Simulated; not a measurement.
# Geometry relaxation, with input and output: AlNH$_{6}$O

System: AlNH$_{6}$O.
Method: RKS PBE0-D4/def2-TZVP.

Figures and captions count atoms from 1; the log counts them from 0 in places.

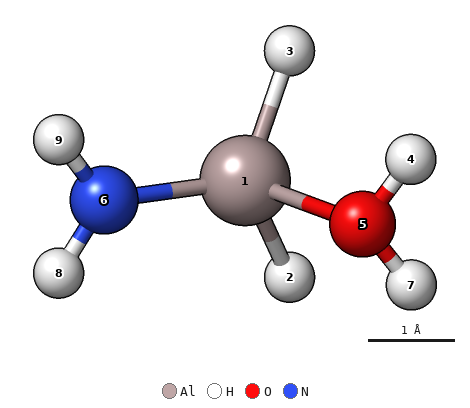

The input geometry (ball-and-stick view, seen at a tilt; atoms are numbered from 1 in the order of the input). Sticks mark near contacts. Bond lengths as drawn: Al–H 1.60 Å, Al–N 1.78 Å, Al–O 2.06 Å, H–N 1.01 Å and H–O 0.96 Å.

## The input
```yaml
crystal:
  periodic: [false, false, false]
  atoms:
    - {symbol: Al, position_ang: [-0.600783, 0.738882, -0.218985]}
    - {symbol: H, position_ang: [-1.137600, -0.194119, -1.404574]}
    - {symbol: H, position_ang: [-1.136475, 0.590611, 1.282750]}
    - {symbol: H, position_ang: [-2.487220, 2.430784, 0.098076]}
    - {symbol: O, position_ang: [-1.922604, 2.249885, -0.661866]}
    - {symbol: N, position_ang: [1.064683, 1.351420, -0.397121]}
    - {symbol: H, position_ang: [-2.493307, 1.985833, -1.392383]}
    - {symbol: H, position_ang: [1.602588, 1.321990, -1.247139]}
    - {symbol: H, position_ang: [1.602421, 1.781480, 0.336837]}
basis:
  gaussian: {orbitals: def2-TZVP}
hamiltonian: {xc: pbe0, dispersion: d4}
relax: {f_tol: 0.005, max_steps: 200}
```

Run on 8 threads of Intel Xeon, 31 GiB of memory available, shared host.

Run as:
```bash
dft run in.yaml --threads 8 --pin off --events-out ev --progress --plain --max-ram 19148MiB
```

## The program's output
```
Functional definition: PBE0
  name "PBE0"
  cite "Adamo & Barone, J. Chem. Phys. 110, 6158 (1999) doi:10.1063/1.478522"
  cite "Perdew, Burke & Ernzerhof, Phys. Rev. Lett. 77, 3865 (1996) doi:10.1103/PhysRevLett.77.3865"
  parent pbe
  parameter a = 0.25
  parameter kappa = 0.804
  parameter beta = 0.06672455060314922
  exchange = (1 - a)*pbe_x(kappa = kappa, mu = beta*pi^2/3) + a*exact_x
  correlation = pbe_c(beta = beta)
849 factors; their error is unknown
mean field evaluation 1: about -10217.5179 eV, gradient 7.5e1 eV
mean field evaluation 2: about -10194.8181 eV, gradient 1.2e2 eV
mean field evaluation 4: about -10227.3684 eV, gradient 1.0e1 eV
mean field evaluation 8: about -10227.5347 eV, gradient 2.5e-2 eV
mean field evaluation 16: about -10227.5506 eV, gradient 7.1e-5 eV
mean field -10227.55057254 eV, -375.8555510580 hartree, gradient 7.1e-5 eV, S^2 0.000000; 0 other end points of the search recorded, 0 dependent functions left out
the calculation of the forces begins
reference -10227.55060542 eV, -375.8555522664 hartree; 17, 17 occupied and 118, 118 virtual orbitals, 849 factors
relax step   1: F+E_penalty+E_count = -10227.64874701 eV  Δ(F+E_penalty+E_count) = +0.000e0 eV  max|allowed force component| = 2.944e-2 eV/Å  Δτ_max = 0.0000 Å  (25 SCF iters, accepted)
these checks for a lower state are left out or cut short: starts, cluster_reference, orbital_swaps, neighbouring_geometries, increment
849 factors; their error is unknown
mean field -10227.55073326 eV, -375.8555569643 hartree, gradient 1.6e-5 eV, S^2 0.000000; 0 other end points of the search recorded, 0 dependent functions left out
the calculation of the forces begins
reference -10227.55076615 eV, -375.8555581729 hartree; 17, 17 occupied and 118, 118 virtual orbitals, 849 factors
relax step   2: F+E_penalty+E_count = -10227.64887969 eV  Δ(F+E_penalty+E_count) = -1.327e-4 eV  max|allowed force component| = 1.787e-2 eV/Å  Δτ_max = 0.0072 Å  (29 SCF iters, accepted)
these checks for a lower state are left out or cut short: starts, cluster_reference, orbital_swaps, neighbouring_geometries, increment
849 factors; their error is unknown
mean field -10227.55074404 eV, -375.8555573606 hartree, gradient 1.6e-5 eV, S^2 0.000000; 0 other end points of the search recorded, 0 dependent functions left out
the calculation of the forces begins
reference -10227.55077693 eV, -375.8555585692 hartree; 17, 17 occupied and 118, 118 virtual orbitals, 849 factors
relax step   3: F+E_penalty+E_count = -10227.64889812 eV  Δ(F+E_penalty+E_count) = -1.843e-5 eV  max|allowed force component| = 3.743e-3 eV/Å  Δτ_max = 0.0025 Å  (30 SCF iters, accepted)
849 factors; their error is unknown
mean field evaluation 32: about -10227.5329 eV, gradient 8.4e-5 eV
```

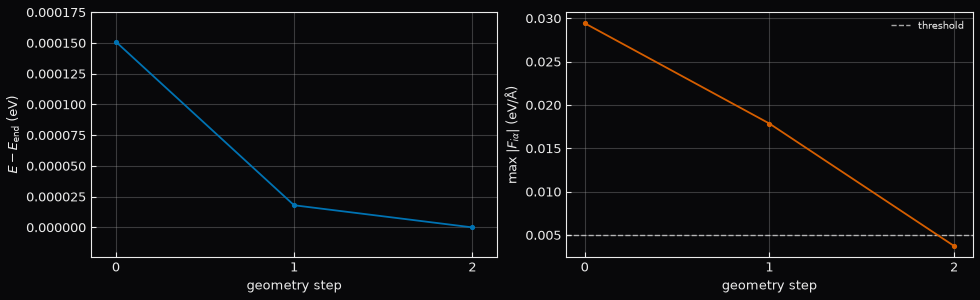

Progress of the relaxation, step by step (the first geometry is step 0 here and step 1 in the log). After 2 geometry steps the energy has fallen by next to nothing (0.0 eV). Largest force component: 0.029 eV/Å at the start, 0.0037 eV/Å at the end. The largest moves after the best rigid fit, 0.009 Å, are those of H8 and H9. Largest moves by element: H 0.009 Å, N 0.008 Å, Al 0.006 Å, O 0.005 Å. (Atoms are counted from 1 in the order of the input.)

```
mean field -10227.55074404 eV, -375.8555573606 hartree, gradient 1.6e-5 eV, S^2 0.000000; 1 other end points of the search recorded, 0 dependent functions left out
the calculation of the forces begins
reference -10227.55077693 eV, -375.8555585692 hartree; 17, 17 occupied and 118, 118 virtual orbitals, 849 factors
Total energy: -10227.64893101 eV, -375.8591656653 hartree
Atom 0 at    -0.600015     0.744856    -0.220586 Å, force     0.002695     0.003743    -0.001216 eV/Å
Atom 1 at    -1.134781    -0.190920    -1.405656 Å, force    -0.000372    -0.000179    -0.000484 eV/Å
Atom 2 at    -1.134170     0.594079     1.282040 Å, force    -0.000418     0.000162     0.000508 eV/Å
Atom 3 at    -2.492279     2.427910     0.098833 Å, force     0.000364    -0.000569     0.000529 eV/Å
Atom 4 at    -1.927557     2.250740    -0.661940 Å, force     0.001141    -0.001077     0.000225 eV/Å
Atom 5 at     1.063650     1.358639    -0.399284 Å, force     0.000527    -0.000389     0.000435 eV/Å
Atom 6 at    -2.497806     1.983655    -1.391731 Å, force     0.000343    -0.000484    -0.000166 eV/Å
Atom 7 at     1.607330     1.314095    -1.245014 Å, force    -0.002250    -0.000288     0.001469 eV/Å
Atom 8 at     1.607331     1.773711     0.338933 Å, force    -0.002030    -0.000919    -0.001300 eV/Å
Dipole moment:    -0.552536     0.544171    -0.157606 e Å
```

## Trajectory as extended XYZ (Å, eV, eV/Å), 3 frames, from step=1 to step=3
```
9
Properties=species:S:1:pos:R:3:forces:R:3 step=1 energy=-10227.64875
Al   -0.6008    0.7389   -0.2190    0.0294   0.0273  -0.0074
H    -1.1376   -0.1941   -1.4046    0.0011  -0.0064  -0.0029
H    -1.1365    0.5906    1.2828    0.0002  -0.0038   0.0057
H    -2.4872    2.4308    0.0981   -0.0007  -0.0011   0.0000
O    -1.9226    2.2499   -0.6619   -0.0023  -0.0004  -0.0002
N     1.0647    1.3514   -0.3971   -0.0288  -0.0032   0.0017
H    -2.4933    1.9858   -1.3924   -0.0006  -0.0005   0.0008
H     1.6026    1.3220   -1.2471    0.0011  -0.0058   0.0009
H     1.6024    1.7815    0.3368    0.0005  -0.0062   0.0012
9
Properties=species:S:1:pos:R:3:forces:R:3 step=2 energy=-10227.64888
Al   -0.6006    0.7437   -0.2203    0.0179   0.0073  -0.0021
H    -1.1349   -0.1927   -1.4049   -0.0021   0.0009  -0.0023
H    -1.1342    0.5922    1.2823   -0.0022   0.0020   0.0014
H    -2.4914    2.4293    0.0984   -0.0004  -0.0005   0.0010
O    -1.9267    2.2511   -0.6621    0.0027  -0.0040   0.0010
N     1.0640    1.3566   -0.3987   -0.0100  -0.0005   0.0008
H    -2.4971    1.9847   -1.3920   -0.0004  -0.0006  -0.0005
H     1.6062    1.3162   -1.2456   -0.0028  -0.0017   0.0029
H     1.6063    1.7756    0.3385   -0.0028  -0.0030  -0.0021
9
Properties=species:S:1:pos:R:3:forces:R:3 step=3 energy=-10227.64890
Al   -0.6000    0.7449   -0.2206    0.0027   0.0037  -0.0012
H    -1.1348   -0.1909   -1.4057   -0.0004  -0.0002  -0.0005
H    -1.1342    0.5941    1.2820   -0.0004   0.0002   0.0005
H    -2.4923    2.4279    0.0988    0.0004  -0.0006   0.0005
O    -1.9276    2.2507   -0.6619    0.0011  -0.0011   0.0002
N     1.0636    1.3586   -0.3993    0.0005  -0.0004   0.0004
H    -2.4978    1.9837   -1.3917    0.0003  -0.0005  -0.0002
H     1.6073    1.3141   -1.2450   -0.0022  -0.0003   0.0015
H     1.6073    1.7737    0.3389   -0.0020  -0.0009  -0.0013
```

## Results in brief

- outcome: converged
- total energy: −10227.6489 eV
- mean-field energy: −10227.5508 eV
- dispersion energy: −0.0982 eV
- SCF solution under orbital rotations: stable
- largest force (length of the vector) at the end: 0.005 eV/Å
- dipole moment: 3.80 D
- wall time: 1.9 s (CPU time 11 s)
- peak memory: 0.61 GiB
